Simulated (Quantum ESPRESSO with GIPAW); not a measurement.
# BiClO: what the functional does to the shieldings

BiClO, tetragonal, space group P4/nmm (No. 129). Shieldings were computed by the GIPAW method with LDA, Wu-Cohen and PBEsol in Quantum ESPRESSO, after the atoms had been relaxed in the given cell. Atoms, cutoff and mesh are the same in all of them. The shieldings leave out the macroscopic shape term, which is the same for all sites.

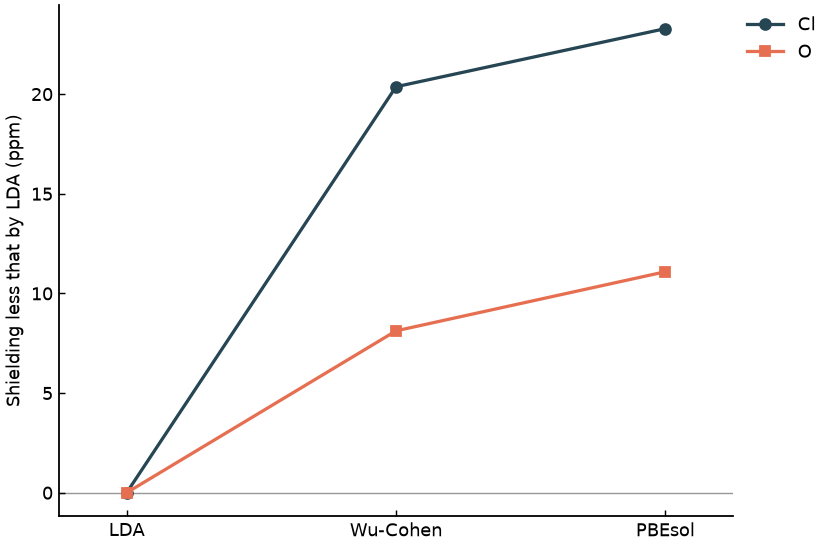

| site | neighbours | LDA (ppm) | Wu-Cohen (ppm) | PBEsol (ppm) |
| --- | --- | --- | --- | --- |
| Cl | four Bi at 3.05 Å | 661.8 | 682.2 | 685.1 |
| O | four Bi at 2.32 Å | −17.7 | −9.6 | −6.6 |

Cl answers more to the functional: its shielding spans 23.3 ppm, that of O only 11.1 ppm. A reference compound computed with the same functional takes up part of such changes, so shifts agree better than shieldings. No spin–orbit coupling is included, which matters for Bi and for light atoms bound to it.

Measured cost of this study's runs, whether or not they are used above (BiClO, 6 atoms, k-mesh 7×7×4, cutoff 55 Ry), all on 4 MPI ranks of Arm Neoverse V1, shared host:

| program | run | level | wall time |
| --- | --- | --- | --- |
| Quantum ESPRESSO's pw.x | SCF | PBEsol | 45 s |
| Quantum ESPRESSO's gipaw.x | NMR shieldings | PBEsol | 8.2 min |
| Quantum ESPRESSO's pw.x | SCF | LDA | 48 s |
| Quantum ESPRESSO's gipaw.x | NMR shieldings | LDA | 7.9 min |
| Quantum ESPRESSO's pw.x | SCF | Wu-Cohen | 48 s |
| Quantum ESPRESSO's gipaw.x | NMR shieldings | Wu-Cohen | 7.9 min |

Each time is that of one step. Some steps read the files of earlier runs, which need not all be listed here.

[This study's Quantum ESPRESSO runs used a patched development version (8.0dev).]
